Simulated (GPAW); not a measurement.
# A GW chain in GPAW: RbCl (Fm-3m)

Aim: the G0W0 gap of RbCl (Fm-3m) on PBE, step by step.

Program: GPAW 26.7.0. Level of theory: PBE and many-body steps on it, plane waves. Results are calculated unless marked as measured.

### Step 1. The starting structure

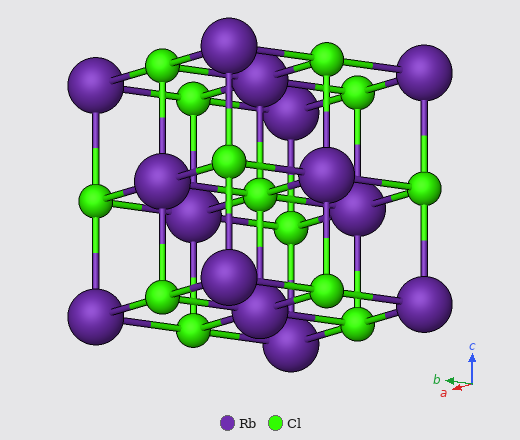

Start, viewed from a free direction; rubidium purple, chlorine green. This picture shows the conventional cell, with its axes. Some periodic images of atoms are drawn too.

The cell and positions come from the Crystallography Open Database and are kept as given unless a step says otherwise.

### Step 2. Ground state

This step: GPAW 26.7.0; DFT, PBE, plane waves, PAW.

The ground-state density comes first.

File run.py:

```python
import json
import numpy as np
from gpaw.mpi import world
from ase import Atoms
from gpaw import GPAW, PW, FermiDirac

atoms = Atoms(['Rb', 'Cl'],
    cell=[[0.0000000000, 3.2895000000, 3.2895000000],
      [3.2895000000, 0.0000000000, 3.2895000000],
      [3.2895000000, 3.2895000000, 0.0000000000]],
    scaled_positions=[[0.0000000000, 0.0000000000, 0.0000000000],
      [0.5000000000, 0.5000000000, 0.5000000000]],
    pbc=(True, True, True))
calc = GPAW(mode=PW(450),
    xc='PBE',
    kpts={'size': (6, 6, 6), 'gamma': True},
    occupations=FermiDirac(0.001),
    nbands=-7,
    convergence={'density': 1e-6, 'bands': -3},
    maxiter=100,
    txt='gs.txt')
atoms.calc = calc
res = {'energy': atoms.get_potential_energy()}
kpts = calc.get_ibz_k_points()
res['kpts'] = kpts
res['eigenvalues'] = [calc.get_eigenvalues(kpt=k) for k in range(len(kpts))]
res['n_electrons'] = calc.get_number_of_electrons()
calc.write('gs.gpw')

if world.rank == 0:
    with open('result.json', 'w') as f:
        json.dump(res, f, default=lambda x: x.tolist())
```

Launch:

```console
$ mpirun -n 8 gpaw python run.py
```

Numbers of over 12 decimals in the logs are rounded to 6 here.

Output:

```text
__  _  _
 | _ |_)|_||  |
 |__||  | ||/\| - 26.7.0

Input parameters:
  mode=PW(ecut=450.000000),
  convergence={'density': 1e-06, 'bands': -3},
  kpts=MonkhorstPack(size=(6, 6, 6), gamma=True),
  maxiter=100,
  nbands=-7,
  occupations=Occupations(name='fermi-dirac', width=0.001, fixmagmom=False),
  xc=XC(name='PBE')
  [... matrices ...]
Diagonalizing LCAO Hamiltonian
Converting LCAO to pw mode

                 Cl

       Rb

Atoms  # Å, Bohr magnetons
|   | symbol |        x |        y |        z |    initial magnetic moments |
| 0 |     Rb | 0.000000 | 0.000000 | 0.000000 | ( 0.0000,  0.0000,  0.0000) |
| 1 |     Cl | 3.289500 | 3.289500 | 3.289500 | ( 0.0000,  0.0000,  0.0000) |

Unit cell  # Å
| periodic |        x |        y |        z |  lengths |    angles |
|      yes | 0.000000 | 3.289500 | 3.289500 | 4.652056 | 60.000000 |
|      yes | 3.289500 | 0.000000 | 3.289500 | 4.652056 | 60.000000 |
|      yes | 3.289500 | 3.289500 | 0.000000 | 4.652056 | 60.000000 |

Number of symmetries: 48
Symmetry operations  # r_c * U_cc + t_c -> r_c
|    | kind |            matrix            |
|  0 |  σ   |  1, 0, 0,  1, 0,-1,  1,-1, 0 |
|  1 |  C2  |  1, 0, 0,  1,-1, 0,  1, 0,-1 |
|  2 |  E   |  1, 0, 0,  0, 1, 0,  0, 0, 1 |
|  3 |  σ   |  1, 0, 0,  0, 0, 1,  0, 1, 0 |
|  4 |  C4  |  1, 0,-1,  1, 0, 0,  1,-1, 0 |
|  5 |  S6  |  1, 0,-1,  1,-1, 0,  1, 0, 0 |
|  6 |  σ   |  1, 0,-1,  0, 1,-1,  0, 0,-1 |
|  7 |  C3  |  1, 0,-1,  0, 0,-1,  0, 1,-1 |
|  8 |  S6  |  1,-1, 0,  1, 0, 0,  1, 0,-1 |
|  9 |  C4  |  1,-1, 0,  1, 0,-1,  1, 0, 0 |
| 10 |  C3  |  1,-1, 0,  0,-1, 1,  0,-1, 0 |
| 11 |  σ   |  1,-1, 0,  0,-1, 0,  0,-1, 1 |
| 12 |  σ   |  0, 1, 0,  1, 0, 0,  0, 0, 1 |
| 13 |  C4  |  0, 1, 0,  0, 1,-1, -1, 1, 0 |
| 14 |  C3  |  0, 1, 0,  0, 0, 1,  1, 0, 0 |
| 15 |  S6  |  0, 1, 0, -1, 1, 0,  0, 1,-1 |
| 16 |  C2  |  0, 1,-1,  1, 0,-1,  0, 0,-1 |
| 17 |  σ   |  0, 1,-1,  0, 1, 0, -1, 1, 0 |
| 18 |  S4  |  0, 1,-1,  0, 0,-1,  1, 0,-1 |
| 19 |  C4  |  0, 1,-1, -1, 1, 0,  0, 1, 0 |
| 20 |  C3  |  0, 0, 1,  1, 0, 0,  0, 1, 0 |
| 21 |  σ   |  0, 0, 1,  0, 1, 0,  1, 0, 0 |
| 22 |  S6  |  0, 0, 1,  0,-1, 1, -1, 0, 1 |
| 23 |  C4  |  0, 0, 1, -1, 0, 1,  0,-1, 1 |
| 24 |  S4  |  0, 0,-1,  1, 0,-1,  0, 1,-1 |
| 25 |  C3  |  0, 0,-1,  0, 1,-1,  1, 0,-1 |
| 26 |  C2  |  0, 0,-1,  0,-1, 0, -1, 0, 0 |
| 27 |  S6  |  0, 0,-1, -1, 0, 0,  0,-1, 0 |
| 28 |  S4  |  0,-1, 1,  1,-1, 0,  0,-1, 0 |
| 29 |  C4  |  0,-1, 1,  0, 0, 1, -1, 0, 1 |
| 30 |  C2  |  0,-1, 1,  0,-1, 0,  1,-1, 0 |
| 31 |  σ   |  0,-1, 1, -1, 0, 1,  0, 0, 1 |
| 32 |  C3  |  0,-1, 0,  1,-1, 0,  0,-1, 1 |
| 33 |  S6  |  0,-1, 0,  0, 0,-1, -1, 0, 0 |
| 34 |  S4  |  0,-1, 0,  0,-1, 1,  1,-1, 0 |
| 35 |  C2  |  0,-1, 0, -1, 0, 0,  0, 0,-1 |
| 36 |  C2  | -1, 1, 0,  0, 1, 0,  0, 1,-1 |
| 37 |  S6  | -1, 1, 0,  0, 1,-1,  0, 1, 0 |
| 38 |  S4  | -1, 1, 0, -1, 0, 1, -1, 0, 0 |
| 39 |  C3  | -1, 1, 0, -1, 0, 0, -1, 0, 1 |
| 40 |  S6  | -1, 0, 1,  0, 0, 1,  0,-1, 1 |
| 41 |  C2  | -1, 0, 1,  0,-1, 1,  0, 0, 1 |
| 42 |  C3  | -1, 0, 1, -1, 1, 0, -1, 0, 0 |
| 43 |  S4  | -1, 0, 1, -1, 0, 0, -1, 1, 0 |
| 44 |  C2  | -1, 0, 0,  0, 0,-1,  0,-1, 0 |
| 45 |  i   | -1, 0, 0,  0,-1, 0,  0, 0,-1 |
| 46 |  σ   | -1, 0, 0, -1, 1, 0, -1, 0, 1 |
| 47 |  C2  | -1, 0, 0, -1, 0, 1, -1, 1, 0 |

BZ-sampling:
  Number of BZ points: 216
  Number of IBZ points: 16

  Monkhorst-Pack size: [6, 6, 6]
  Monkhorst-Pack shift: [0.083333, 0.083333, 0.083333]

K-points  # in reciprocal-cell coordinates
|     |                                coordinates |     weight |
|   0 | (  0.00000000,   0.00000000,   0.00000000) | 0.00462963 |
|   1 | (  0.16666667,   0.16666667,   0.00000000) | 0.02777778 |
|   2 | (  0.16666667,   0.16666667,   0.16666667) | 0.03703704 |
|   3 | (  0.33333333,   0.16666667,   0.16666667) | 0.05555556 |
|   4 | (  0.33333333,   0.33333333,  -0.33333333) | 0.05555556 |
|   5 | (  0.33333333,   0.33333333,   0.00000000) | 0.02777778 |
|   6 | (  0.33333333,   0.33333333,   0.16666667) | 0.11111111 |
|   7 | (  0.33333333,   0.33333333,   0.33333333) | 0.03703704 |
|   8 | (  0.50000000,   0.33333333,  -0.33333333) | 0.11111111 |
|   9 | (  0.50000000,   0.33333333,  -0.16666667) | 0.05555556 |
| ... |                                            |            |
|  15 | (  0.50000000,   0.50000000,   0.50000000) | 0.01851852 |

Plane wave coefficients: 1572
Cutoff: 450.000000 eV

Spin-components: 1 (collinear spins)
Bands:           15
Projectors:      10
Spin-degeneracy: 2
Datatype:        complex128

  Storage: CPU
  Wave functions: 5_648_640 bytes (706_080 per core)
  Projectors: 7_908_096 bytes (988_512 per core)
  [... matrices ...]
Parallelization:
  kpt:    8
  domain: 1
  band:   1

Density:
  Valence electrons: 16.0
  Components: 1
  Grid points: [24 24 24]
  Charge: 0.0  # |e|

Potential:
  Grid points: [24 24 24]

species:
  Rb:
    name:    Rubidium
    Z:       37.0
    valence: 9
    core:    28
    charge:  0.0  # [|e|]
    compensation charges:
      type: gauss
      rc: 0.38  # [Å]
      lmax: 2
    cutoffs:
      filter: 2.43  # [Å]
      core: 1.99  # [Å]
    projectors
    | kind |    occ | energy [eV] | rcut [Å] |
    |   4s |  2.000 |     -31.879 |    1.376 |
    |   5s |  1.000 |      -2.231 |    1.376 |
    |   4p |  6.000 |     -15.966 |    1.270 |
    |    p |        |      11.245 |    1.270 |
    |    d |        |       0.000 |    1.217 |

    Using partial waves for Rb as LCAO basis

  Cl:
    name:    Chlorine
    Z:       17.0
    valence: 7
    core:    10
    charge:  0.0  # [|e|]
    compensation charges:
      type: gauss
      rc: 0.25  # [Å]
      lmax: 2
    cutoffs:
      filter: 1.40  # [Å]
      core: 1.49  # [Å]
    projectors
    | kind |    occ | energy [eV] | rcut [Å] |
    |   3s |  2.000 |     -20.689 |    0.794 |
    |   3p |  5.000 |      -8.594 |    0.794 |
    |    s |        |       6.523 |    0.794 |
    |    p |        |      18.617 |    0.794 |
    |    d |        |       0.000 |    0.794 |

    Using partial waves for Cl as LCAO basis

Reference energy: -93658.301819  # eV

eigensolver:
  PPCG
  Converge bands: -3
  niter=2

density mixing:
  MSR1-Mixer
  Pratt-step length: 0.05
  Maximum mixing coefficient: 0.75
  Old densities: 10
  SVD Regularization: 0.005
  Good broyden scale: 1.0
  Trust region scale: 1.0
  Backstep threshold: 4.0
  History deletion threshold: 6.0
  Fourier metric: weight=20.0, sigma=0.015

occupation numbers:
  Fermi-Dirac:
    width: 0.0010  # eV

poisson solver:
  ecut: 3600.000000  # eV

xc functional:
  name: PBE with 2 nearest neighbor stencil

Initialization done in: 1.610 s

convergence criteria:
- Maximum integral of absolute [dens]ity change: 1e-06 electrons / valence electron
- Maximum [total energy] change in last 3 cyles: 0.0005 eV / valence electron
- Maximum integral of absolute [eigenst]ate change: 4e-08 eV^2 / valence electron
maximum number of iterations: 100

SCF iterations
|iter     |     time |      energy | eigst |  dens |
|iter:   1|  |   -6.816330 | +1.62 |       |
|iter:   2|  |   -6.766624 | +0.38 | -1.25 |
|iter:   3|  |   -6.586807 | -0.11 | -1.28 |
|iter:   4|  |   -6.594938 | -1.28 | -1.72 |
|iter:   5|  |   -6.598201 | -1.34 | -2.10 |
|iter:   6|  |   -6.598290c| -2.34 | -3.01 |
|iter:   7|  |   -6.598306c| -3.29 | -3.44 |
|iter:   8|  |   -6.598307c| -3.79 | -4.17 |
|iter:   9|  |   -6.598307c| -4.46 | -5.10 |
|iter:  10|  |   -6.598307c| -4.86 | -5.51 |
|iter:  11|  |   -6.598307c| -5.46 | -6.91c|
|iter:  12|  |   -6.598307c| -5.90 | -7.17c|
|iter:  13|  |   -6.598307c| -6.59 | -8.06c|
|iter:  14|  |   -6.598307c| -7.15 | -8.74c|
|iter:  15|  |   -6.598307c| -7.89c| -9.11c|

Converged in 15 steps
SCF loop duration: 1.553 s (0.104 s/step)
Energy contributions relative to reference atoms: (reference = -93658.301819)
  [... matrices ...]
Energy contributions:
  Kinetic:           8.927419
  Coulomb:          -8.360043
  Zero:             -0.049156
  External:          0.000000
  Xc:               -7.116528
  Entropy:          -0.000000
  Spinorbit:         0.000000
  ----------------------------
  Free energy:      -6.598307
  Extrapolated:     -6.598307

dipole moment: (-25.189106, -25.189106, -25.189106)  # |e|*Ang

Fermi level: 1.651
Eigenvalues  # (at kpt = [0.000, 0.000, 0.000])
| band index |      eig [eV] | occ [0-2] |
|          0 |       -24.132 |     2.000 |
|          1 |       -12.213 |     2.000 |
|          2 |        -8.193 |     2.000 |
|          3 |        -8.193 |     2.000 |
|          4 |        -8.193 |     2.000 |
|          5 |        -0.219 |     2.000 |
|          6 |        -0.219 |     2.000 |
|          7 |        -0.219 |     2.000 |
|          8 |         4.786 |     0.000 |
|          9 |         7.767 |     0.000 |
|         10 |         7.767 |     0.000 |
|         11 |         7.767 |     0.000 |
|         12 |         8.739 |     0.000 |
|         13 |         8.739 |     0.000 |
|         14 |        11.890 |     0.000 |

Gap: 5.005 eV
Transition (v -> c):
  (s=0, k=0, n=7, [0.00, 0.00, 0.00]) -> (s=0, k=0, n=8, [0.00, 0.00, 0.00])
No difference between direct/indirect transitions
# Writing to gs.gpw (mode='')
  [... matrices ...]
```

It took 5.4 s on 8 MPI ranks of Intel Xeon 6975P-C (Granite Rapids), shared host; peak memory 1.3 GiB; 39 s of CPU time.

Numbers from this step:

```
total energy               : -6.598 eV
gap                        : 5.005 eV
k of the valence top       : 0, 0, 0
k of the conduction bottom : 0, 0, 0
least direct gap           : 5.005 eV
```

The gap is direct, at Γ.

### Step 3. Bands along the symmetry lines

Levels along a band path, at the cheap level, show where the edges lie and whether the meshes to come will hold them.

File run.py:

```python
import json
import numpy as np
from gpaw.mpi import world
from gpaw import GPAW

path = [[0.000000, 0.000000, 0.000000],
    [0.062500, 0.000000, 0.062500],
    [0.125000, 0.000000, 0.125000],
    [0.187500, 0.000000, 0.187500],
    [0.250000, 0.000000, 0.250000],
    [0.312500, 0.000000, 0.312500],
    [0.375000, 0.000000, 0.375000],
    [0.437500, 0.000000, 0.437500],
    [0.500000, 0.000000, 0.500000],
    [0.515625, 0.031250, 0.515625],
    [0.531250, 0.062500, 0.531250],
    [0.546875, 0.093750, 0.546875],
    [0.562500, 0.125000, 0.562500],
    [0.578125, 0.156250, 0.578125],
    [0.593750, 0.187500, 0.593750],
    [0.609375, 0.218750, 0.609375],
    [0.625000, 0.250000, 0.625000],
    [0.375000, 0.375000, 0.750000],
    [0.328125, 0.328125, 0.656250],
    [0.281250, 0.281250, 0.562500],
    [0.234375, 0.234375, 0.468750],
    [0.187500, 0.187500, 0.375000],
    [0.140625, 0.140625, 0.281250],
    [0.093750, 0.093750, 0.187500],
    [0.046875, 0.046875, 0.093750],
    [0.000000, 0.000000, 0.000000],
    [0.062500, 0.062500, 0.062500],
    [0.125000, 0.125000, 0.125000],
    [0.187500, 0.187500, 0.187500],
    [0.250000, 0.250000, 0.250000],
    [0.312500, 0.312500, 0.312500],
    [0.375000, 0.375000, 0.375000],
    [0.437500, 0.437500, 0.437500],
    [0.500000, 0.500000, 0.500000],
    [0.500000, 0.468750, 0.531250],
    [0.500000, 0.437500, 0.562500],
    [0.500000, 0.406250, 0.593750],
    [0.500000, 0.375000, 0.625000],
    [0.500000, 0.343750, 0.656250],
    [0.500000, 0.312500, 0.687500],
    [0.500000, 0.281250, 0.718750],
    [0.500000, 0.250000, 0.750000],
    [0.500000, 0.218750, 0.718750],
    [0.500000, 0.187500, 0.687500],
    [0.500000, 0.156250, 0.656250],
    [0.500000, 0.125000, 0.625000],
    [0.500000, 0.093750, 0.593750],
    [0.500000, 0.062500, 0.562500],
    [0.500000, 0.031250, 0.531250],
    [0.500000, 0.000000, 0.500000]]
calc = GPAW('gs.gpw').fixed_density(kpts=path,
    symmetry='off',
    nbands=18,
    convergence={'bands': 14},
    txt='bands.txt')
res = {}
kpts = calc.get_ibz_k_points()
res['kpts'] = kpts
res['eigenvalues'] = [calc.get_eigenvalues(kpt=k) for k in range(len(kpts))]
res['n_electrons'] = calc.get_number_of_electrons()

if world.rank == 0:
    with open('result.json', 'w') as f:
        json.dump(res, f, default=lambda x: x.tolist())
```

Launch:

```console
$ mpirun -n 8 gpaw python run.py
```

Output:

```text
Diagonalizing LCAO Hamiltonian
Converting LCAO to pw mode
convergence criteria:
- Maximum integral of absolute [eigenst]ate change: 4e-08 eV^2 / valence electron
maximum number of iterations: 100

SCF iterations
|iter     |     time |      energy | eigst |  dens |
|iter:   1|  |             | +2.04 |       |
|iter:   2|  |             | +1.05 |       |
|iter:   3|  |             | +0.10 |       |
[...]
|iter:  10|  |             | -6.60 |       |
|iter:  11|  |             | -7.28 |       |
|iter:  12|  |             | -7.77c|       |
SCF steps: 12
  __  _  _
 | _ |_)|_||  |
 |__||  | ||/\| - 26.7.0

Input parameters:
  mode=PW(ecut=450.000000),
  convergence={'bands': 14},
  gpts=array([24, 24, 24]),
  kpts=KPoints(kpts=array([[0.      , 0.      , 0.      ],
         [0.0625  , 0.      , 0.0625  ],
         [0.125   , 0.      , 0.125   ],
         [0.1875  , 0.      , 0.1875  ],
[...]
[0.515625, 0.03125 , 0.515625],
[...]
[0.546875, 0.09375 , 0.546875],
[...]
[0.578125, 0.15625 , 0.578125],
[...]
[0.609375, 0.21875 , 0.609375],
[...]
[0.328125, 0.328125, 0.65625 ],
[...]
[0.234375, 0.234375, 0.46875 ],
[...]
[0.140625, 0.140625, 0.28125 ],
[...]
[0.046875, 0.046875, 0.09375 ],
[...]
[0.5     , 0.0625  , 0.5625  ],
         [0.5     , 0.03125 , 0.53125 ],
         [0.5     , 0.      , 0.5     ]])),
  maxiter=100,
  nbands=18,
  occupations=Occupations(name='fermi-dirac', width=0.001, fixmagmom=False),
  parallel={},
  symmetry=Symmetry(point_group=False, time_reversal=False),
  xc=XC(name='PBE')
  [... matrices ...]
timing:  # [seconds]
  Total: 0.039  # ━━━━━━━━━━━━━━━━━━━━━━━━━━━━━━━━━━━━━━━━━━━━━━━━━━━━━━━━━━━
```

Wall time 5.8 s (8 MPI ranks); peak memory 1.4 GiB; 43 s of CPU time.

This step gave:

```
gap                        : 5.005 eV
k of the valence top       : 0, 0, 0
k of the conduction bottom : 0, 0, 0
least direct gap           : 5.005 eV
```

The gap is 5.005 eV, as in the run before at this level.

The electronic bands at the labelled points (eV, zero at the top of the highest filled band; v1 is the highest filled band, c1 the lowest empty one):

| point | v4 | v3 | v2 | v1 | c1 | c2 | c3 | c4 |
| --- | --- | --- | --- | --- | --- | --- | --- | --- |
| Γ | -7.97 | 0.00 | 0.00 | 0.00 | 5.01 | 7.99 | 7.99 | 7.99 |
| X | -8.07 | -0.32 | -0.10 | -0.10 | 6.21 | 8.07 | 9.72 | 10.05 |
| U | -8.03 | -0.40 | -0.28 | -0.22 | 6.95 | 8.72 | 9.06 | 9.75 |
| jump to K | -8.03 | -0.40 | -0.28 | -0.22 | 6.95 | 8.72 | 9.06 | 9.75 |
| Γ | -7.97 | 0.00 | 0.00 | 0.00 | 5.01 | 7.99 | 7.99 | 7.99 |
| L | -7.95 | -0.86 | -0.34 | -0.34 | 7.75 | 7.98 | 10.16 | 10.16 |
| W | -7.96 | -0.44 | -0.24 | -0.24 | 7.67 | 7.67 | 9.34 | 9.37 |
| X | -8.07 | -0.32 | -0.10 | -0.10 | 6.21 | 8.07 | 9.72 | 10.05 |

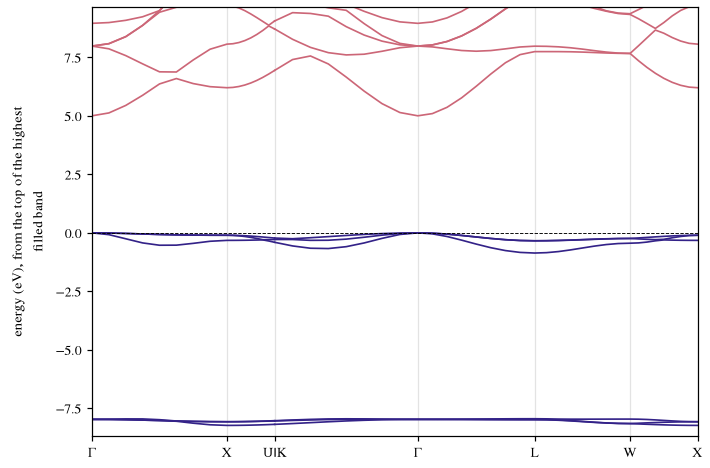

Electronic bands along the path; lines of filled and empty bands in two colours.

### Step 4. Empty states on the mesh, 4×4×4 mesh, 1068 bands

The sums over transitions need many empty states on a uniform mesh; this step solves for them.

File run.py:

```python
import json
import numpy as np
from gpaw.mpi import world
from gpaw import GPAW

calc = GPAW('gs.gpw').fixed_density(kpts={'size': (4, 4, 4), 'gamma': True},
    parallel={'domain': 1, 'band': 1},
    txt='nscf.txt')
calc.diagonalize_full_hamiltonian(nbands=1068)
calc.write('full.gpw', mode='all')
res = {}
kpts = calc.get_ibz_k_points()
res['kpts'] = kpts
res['eigenvalues'] = [calc.get_eigenvalues(kpt=k) for k in range(len(kpts))]
res['n_electrons'] = calc.get_number_of_electrons()

if world.rank == 0:
    with open('result.json', 'w') as f:
        json.dump(res, f, default=lambda x: x.tolist())
```

Launch:

```console
$ mpirun -n 8 gpaw python run.py
```

Output:

```text
Diagonalizing LCAO Hamiltonian
Converting LCAO to pw mode
convergence criteria:
- Maximum integral of absolute [eigenst]ate change: 4e-08 eV^2 / valence electron
maximum number of iterations: 100

SCF iterations
|iter     |     time |      energy | eigst |  dens |
|iter:   1|  |             | +1.67 |       |
|iter:   2|  |             | +0.44 |       |
|iter:   3|  |             | -0.31 |       |
[...]
|iter:  12|  |             | -6.30 |       |
|iter:  13|  |             | -6.97 |       |
|iter:  14|  |             | -7.50c|       |
SCF steps: 14
  __  _  _
 | _ |_)|_||  |
 |__||  | ||/\| - 26.7.0

Input parameters:
  mode=PW(ecut=450.000000),
  convergence={'density': 1e-06, 'bands': -3},
  gpts=array([24, 24, 24]),
  kpts=MonkhorstPack(size=(4, 4, 4), gamma=True),
  maxiter=100,
  nbands=15,
  occupations=Occupations(name='fermi-dirac', width=0.001, fixmagmom=False),
  parallel={'domain': 1, 'band': 1},
  xc=XC(name='PBE')
Matrix size: 1471x1471
# Writing to full.gpw (mode='all')
  [... matrices ...]

timing:  # [seconds]
  Total: 3.790  # ━━━━━━━━━━━━━━━━━━━━━━━━━━━━━━━━━━━━━━━━━━━━━━━━━━━━━━━━━━━
```

Elapsed: 8.7 s, on 8 MPI ranks; peak memory 2.7 GiB; 67 s of CPU time.

This step gave:

| Item | Value |
| --- | --- |
| gap | 5.005 eV |
| k of the valence top | 0, 0, 0 |
| k of the conduction bottom | 0, 0, 0 |
| least direct gap | 5.005 eV |
| k points computed | 8 |
| lowest point of the top converged band, above the valence top | 346.3264 eV |

On this mesh the gap is 5.005 eV.

[end of part 1 of 2]

[Paths, hosts, dates, memory and timing lines, banners, echoed tables and standing remarks are left out of the program output.]

[Logs are printed without paths, hosts, clocks, repeated set-up lines and the standing remarks that a program may print on its own settings, such as how far it seeks lower states.]

[Runs of the session that timed out or met a known fault of the program may be left out.]

[Hosts, paths, dates, database ids (printed as entryN), source tags and the programs' standing remarks are cut or masked in the printed files.]
